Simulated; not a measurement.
# How the atoms of ZrB₂ vibrate

ZrB₂, hexagonal, space group P6/mmm (No. 191), a = 3.155 Å and c = 3.507 Å. The arrows show how the atoms move in two of the vibrations at the zone centre; half a period later all arrows turn round. Modes computed with PBEsol by linear response on a 3 × 3 × 4 mesh of wavevectors (a plane-wave cutoff of 420 eV and 15 × 15 × 12 k-points), at the computed lattice constants.

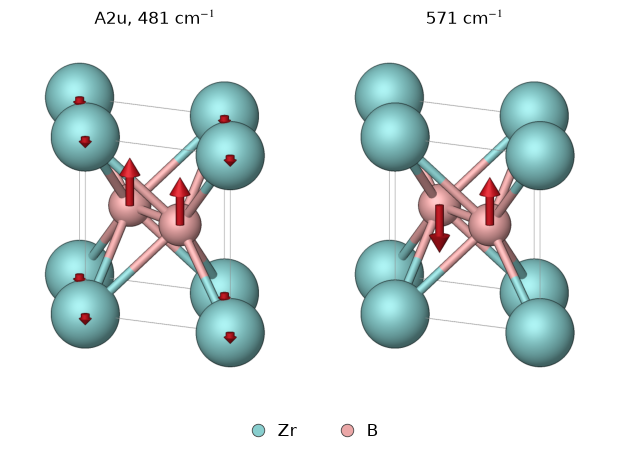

- The A2u mode at 481 cm⁻¹: B has 81 % of the kinetic energy.
- The mode at 571 cm⁻¹: the Zr atom stays at rest and the B atoms move.

Cost of the run (DFPT phonons, PBEsol, ZrB2, 3 atoms, k-mesh 15×15×12, cutoff 420 eV, q-mesh 3×3×4): 5.4 s of wall time on 1 × NVIDIA GB200 (shared by up to 2 runs) with 18 threads of Arm Neoverse V2, shared host.
